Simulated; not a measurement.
# Resistivity of Rb from phonon scattering

Rb (space group Im3̄m, No. 229); a = 5.672 Å. Computed with PBE: phonons by linear response on 4 × 4 × 4 wavevectors and couplings interpolated to a 24 × 24 × 24 mesh, at the computed lattice constants.

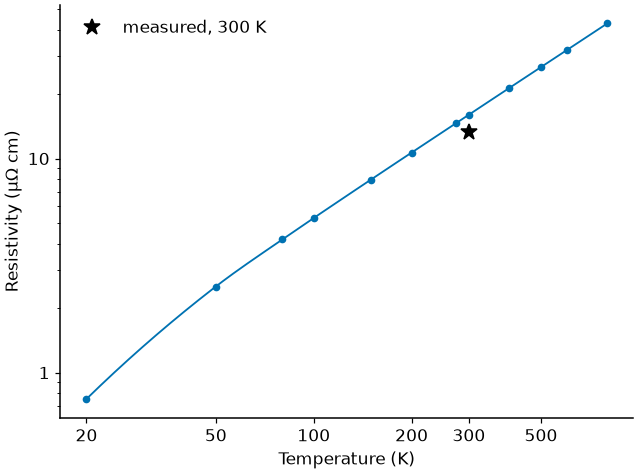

At 300 K scattering by phonons gives 16.0 μΩ cm. The measured resistivity of Rb is 13.3 μΩ cm, so the calculation is 21 % too high. Above room temperature the resistivity rises as T to the power 1.00, in proportion to T, as the number of phonons does. Between the two finest meshes of electron states the value at 300 K still changes by 2 %. Impurities, defects and surfaces, which add to the resistivity of a real sample, are left out.

Run time: 52 s on 1 × NVIDIA GB200 (shared by up to 2 runs) with 16 threads of Arm Neoverse V2, shared host (DFPT phonons and electron-phonon coupling, PBE, Rb, 1 atom, k-mesh 16×16×16, cutoff 420 eV, q-mesh 4×4×4, dense mesh 24×24×24).
